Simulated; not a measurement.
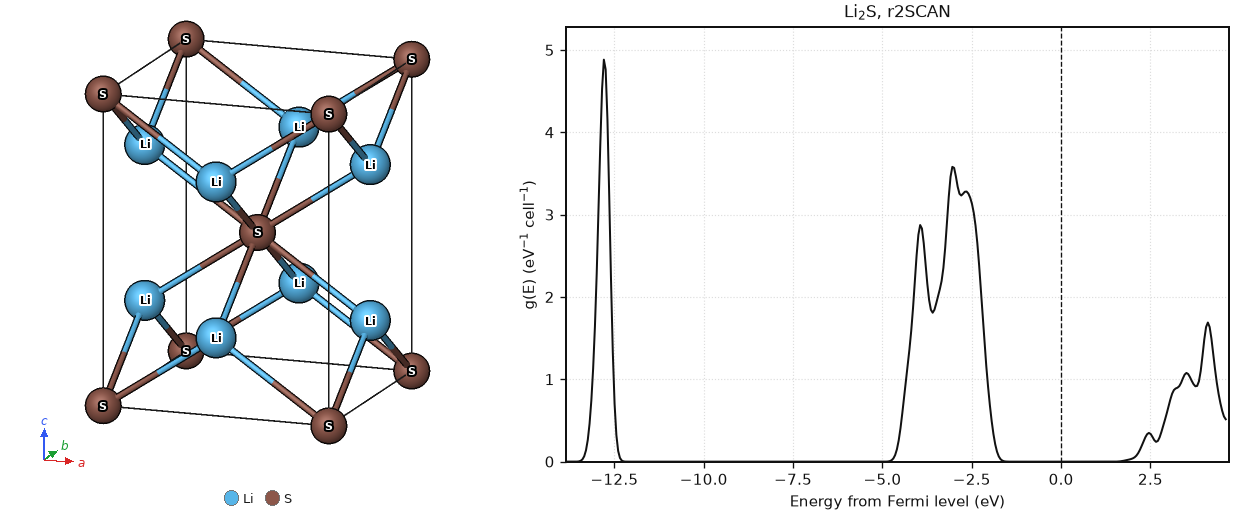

What does this figure show?

Density of states of Li2S, space group I4/mmm (No. 139), 3 atoms in the cell, biaxial (xy) strain +5.8%, beside the structure. Computed with an electronic-structure code: DFT, r2SCAN, plane waves, PAW, no spin polarisation, 8×8×8 k mesh, 500 eV cutoff. Energies are counted from the Fermi level, put mid-gap where there is a gap. The curve is built from the levels of the k mesh with Gaussians 0.3 eV wide, which also blur the band edges.

There is a gap; over the k points computed it is 3.69 eV (indirect; the smallest direct gap is 4.27 eV). The upper group of valence states starts about 2.7 eV under the valence-band top (which lies at −1.8 eV on this axis), with a gap beneath it; it holds about 6 electrons a cell. Within the window shown, the tallest peak of the filled states lies 10.9 eV under the valence-band top, at about 4.9 states per eV and cell.

The r2SCAN single point behind this (3 atoms in its input) took 1.9 s of wall time on 4 threads of Arm Neoverse V1. The host was shared, so the time is rough. The program was a development build.
